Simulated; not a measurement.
# C2H4OSi: a few dozen steps of dynamics

Aim: follow C2H4OSi for 50 steps with a Nosé-Hoover thermostat (300 K) and see how far bonds stretch and how energy moves between motion and potential.

Method: r2SCAN/6-31G*; program: unnamed code, Gaussian basis.

### Step 1. Structure used throughout

The structure was relaxed beforehand with PBE0-D4 in a triple-zeta def2 set.

8 atoms, charge 0, spin multiplicity 1.

Atoms are counted from 1 here; the program's logs count them from 0.

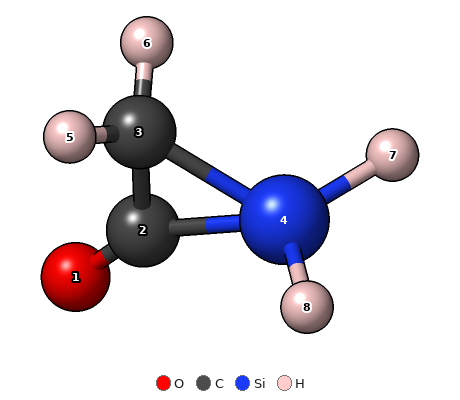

The geometry (oxygen red, carbon dark grey, silicon blue, hydrogen pink); atoms are numbered from 1 in the order of the file.

### Step 2. Dynamics

in.yaml reads:

```yaml
crystal:
  periodic: [false, false, false]
  atoms:
    - {symbol: O, position_ang: [-0.360305, 0.572334, 2.159886]}
    - {symbol: C, position_ang: [-0.242579, 0.260067, 1.017271]}
    - {symbol: C, position_ang: [0.581623, 0.683040, -0.164067]}
    - {symbol: Si, position_ang: [-0.436152, -0.888150, -0.462227]}
    - {symbol: H, position_ang: [1.661967, 0.728420, -0.033970]}
    - {symbol: H, position_ang: [0.186999, 1.567573, -0.668336]}
    - {symbol: H, position_ang: [-1.550894, -0.780890, -1.431178]}
    - {symbol: H, position_ang: [0.251443, -2.199593, -0.473179]}
basis:
  gaussian: {orbitals: "6-31G*"}
hamiltonian: {xc: {name: r2SCAN}}
md: {timestep: 2 fs, n_steps: 50, ensemble: nvt_nose_hoover, temperature: 300, initial_velocities: maxwell_boltzmann, seed: 469}
```

Started as:

```console
$ dft run in.yaml --threads 2 --pin off --events-out ev --progress --plain --max-ram 4352MiB
```

Standard output, shortened:

```text
Functional definition: r2SCAN
  name "r2SCAN"
  cite "Furness, Kaplan, Ning, Perdew & Sun, J. Phys. Chem. Lett. 11, 8208 (2020) doi:10.1021/acs.jpclett.0c02405"
  cite "Furness, Kaplan, Ning, Perdew & Sun, J. Phys. Chem. Lett. 11, 9248 (2020) doi:10.1021/acs.jpclett.0c03077"
  parent r2scan
[...]
843 factors; their error is unknown
[...]
mean field -12057.97299002 eV, -443.1223341957 hartree, gradient 1.1e-5 eV, S^2 0.000000; 0 other end points of the search recorded, 0 dependent functions left out
[...]
reference -12057.97299836 eV, -443.1223345022 hartree; 19, 19 occupied and 53, 53 virtual orbitals, 843 factors
md step     0: t =     0.00 fs  T =   300.0 K  F+E_penalty+E_count = -12057.97299002 eV  E_kin = 0.232668 eV  conserved = -12057.74032202 eV  (28 SCF iters)
[...]
md step    12: t =    24.00 fs  T =   267.7 K  F+E_penalty+E_count = -12057.94466239 eV  E_kin = 0.207656 eV  conserved = -12057.74005275 eV  (31 SCF iters)
[...]
md step    24: t =    48.00 fs  T =   110.1 K  F+E_penalty+E_count = -12057.80020369 eV  E_kin = 0.085400 eV  conserved = -12057.72710675 eV  (32 SCF iters)
[...]
md step    36: t =    72.00 fs  T =   173.9 K  F+E_penalty+E_count = -12057.83251822 eV  E_kin = 0.134860 eV  conserved = -12057.72545512 eV  (32 SCF iters)
[...]
md step    48: t =    96.00 fs  T =   201.6 K  F+E_penalty+E_count = -12057.83661205 eV  E_kin = 0.156327 eV  conserved = -12057.73028269 eV  (31 SCF iters)
[...]
md step    49: t =    98.00 fs  T =   188.7 K  F+E_penalty+E_count = -12057.82337484 eV  E_kin = 0.146352 eV  conserved = -12057.72984408 eV  (50 SCF iters)
[...]
md step    50: t =   100.00 fs  T =   181.3 K  F+E_penalty+E_count = -12057.81191094 eV  E_kin = 0.140645 eV  conserved = -12057.72680764 eV  (50 SCF iters)
Total energy: -12057.81191927 eV, -443.1164149547 hartree
Atom 0 at    -0.508660     0.584372     2.103725 Å, force     1.166248    -0.640363    -2.097556 eV/Å
Atom 1 at    -0.038949     0.158043     1.033391 Å, force    -0.902472     1.297441     2.771375 eV/Å
Atom 2 at     0.601716     0.723910    -0.181167 Å, force     0.922975    -0.554002    -0.247396 eV/Å
Atom 3 at    -0.448021    -0.875287    -0.424582 Å, force     0.016475    -0.186810    -0.470976 eV/Å
Atom 4 at     1.677830     0.440784    -0.379883 Å, force    -1.003151     0.224721     0.356720 eV/Å
Atom 5 at     0.351462     1.715001    -0.538366 Å, force     0.014883     0.418120     0.108035 eV/Å
Atom 6 at    -1.810348    -0.654109    -0.929326 Å, force    -0.252380    -0.237075    -0.189727 eV/Å
Atom 7 at     0.350165    -2.006921    -0.904889 Å, force     0.037422    -0.322032    -0.230475 eV/Å
Dipole moment:     0.187330    -0.170148    -0.604620 e Å
```

Run time: 1.7 min. Hardware: 2 threads of Arm Neoverse V1, shared host.

### Step 3. The trajectory

One row in 4; energies are counted from the first frame:

```csv
time (fs),T (K),potential (meV),conserved (meV),C2–Si4 (Å)
0.0,300,0.0,0.00,1.883
8.0,171,109.4,9.23,1.824
16.0,191,92.4,6.52,1.848
24.0,268,28.3,0.27,1.912
32.0,234,72.1,14.65,1.954
40.0,189,100.7,4.97,2.012
48.0,110,172.8,13.21,1.983
56.0,93,190.8,14.65,1.991
64.0,151,143.4,7.59,1.923
72.0,174,140.5,14.87,1.916
80.0,143,164.3,7.82,1.857
88.0,160,156.4,6.18,1.859
96.0,202,136.4,10.04,1.841
```

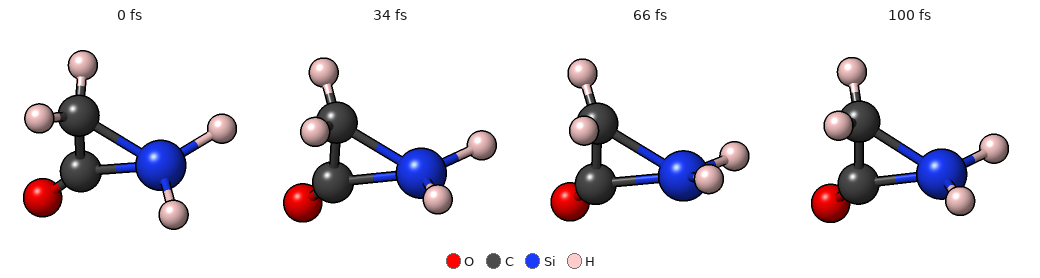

Four frames; sticks are those of the first frame.

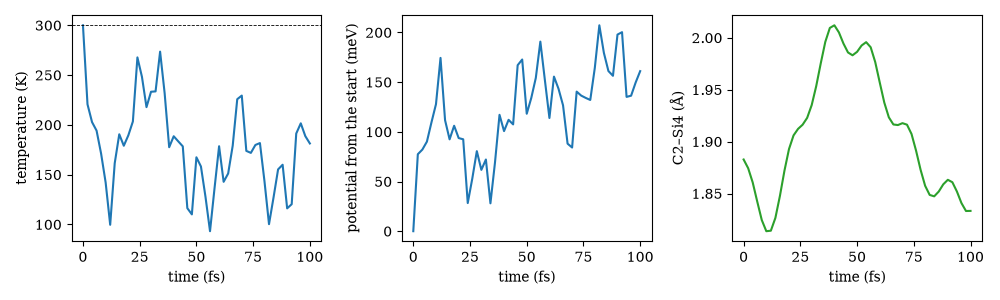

Temperature (the set value dashed), potential energy and the bond that swings most.

Positions (Å) and forces (eV/Å) at 100.0 fs:

```xyz
8

O    -0.509    0.584    2.104    1.166   -0.640   -2.098
C    -0.039    0.158    1.033   -0.902    1.297    2.771
C     0.602    0.724   -0.181    0.923   -0.554   -0.247
Si   -0.448   -0.875   -0.425    0.016   -0.187   -0.471
H     1.678    0.441   -0.380   -1.003    0.225    0.357
H     0.351    1.715   -0.538    0.015    0.418    0.108
H    -1.810   -0.654   -0.929   -0.252   -0.237   -0.190
H     0.350   -2.007   -0.905    0.037   -0.322   -0.230
```

### Step 4. What came out

| quantity | value |
| --- | --- |
| length | 50 steps of 2.0 fs |
| temperature, first and last frame | 300, 181 K |
| temperature, second half | mean 161 K, from 93 to 229 K |
| swing of the potential | 207 meV |
| largest change of the conserved energy | 18.54 meV |
| range of C2–Si4 | 1.814 to 2.012 Å |

What this shows: From 300 K at the start the temperature swings between 93 and 300 K: with 8 atoms it has no steady value yet; starting near a minimum, about half of the kinetic energy flows into the potential. The conserved energy moves by 18.54 meV, 8.9 % of the potential's swing: the step is long for the fastest motion. C2–Si4 swings most, by 0.20 Å; no bond breaks. A run of 100 fs gives no averages.
